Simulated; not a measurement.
# Which transitions make the dielectric constant of AgI?

AgI in the hexagonal space group P6₃mc, with a = 4.590 Å and c = 7.520 Å. The program computed the response with PBE, from independent transitions between the bands, on a mesh of 9 × 9 × 4 k-points, with Gaussian lines of 0.25 eV full width. The field points across the optic axis.

By the Kramers–Kronig relation, ε₂ at all energies fixes ε₁ at zero, which with the ions held still is ε∞.

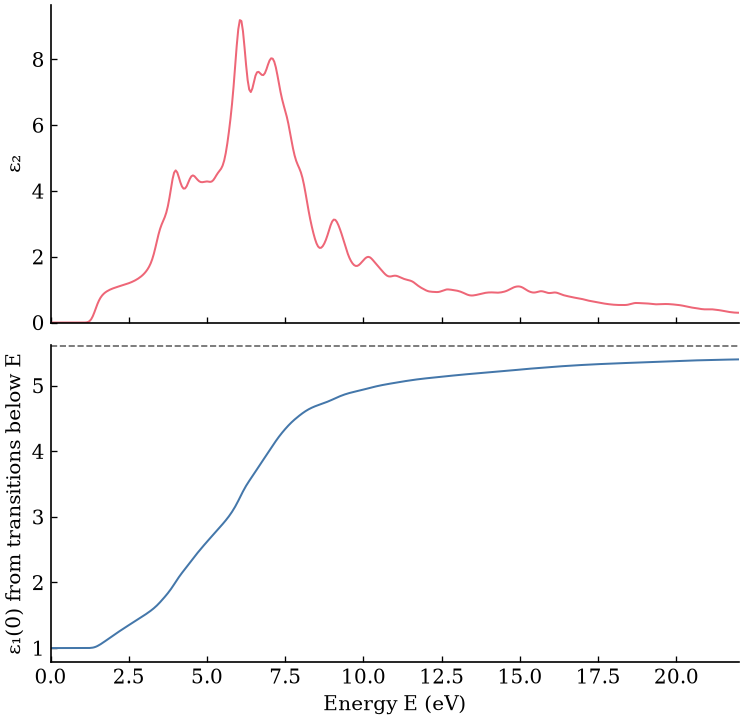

The lower curve adds up the transitions by ε₁(0) = 1 + (2/π) ∫ ε₂(E)/E dE, from zero to the energy on the axis. The dashed line marks where the run's own curve of ε₁ starts, 5.61. Half of what exceeds 1 is reached at 6.1 eV; transitions above 8 eV add 1.05. The integral ends at 5.40, so a small part comes from transitions beyond the plot. Weighted with E instead of 1/E, the same integral counts electrons: up to 22 eV it comes to 11.3 electrons for each AgI.

Without local fields ε∞ as a rule comes out larger than with them. The attraction between electron and hole is left out; it would move strength to lower energies. Two errors of the gap work against each other: PBE as a rule makes it too small, and leaving out spin–orbit coupling, which is sizeable for I, as a rule makes it too large.

Run time: 86 s on 4 threads of Intel Xeon Platinum 8488C (Sapphire Rapids), shared host (SCF and optical response, PBE, AgI, 4 atoms, k-mesh 6×6×3, cutoff 420 eV, dense mesh 9×9×4).
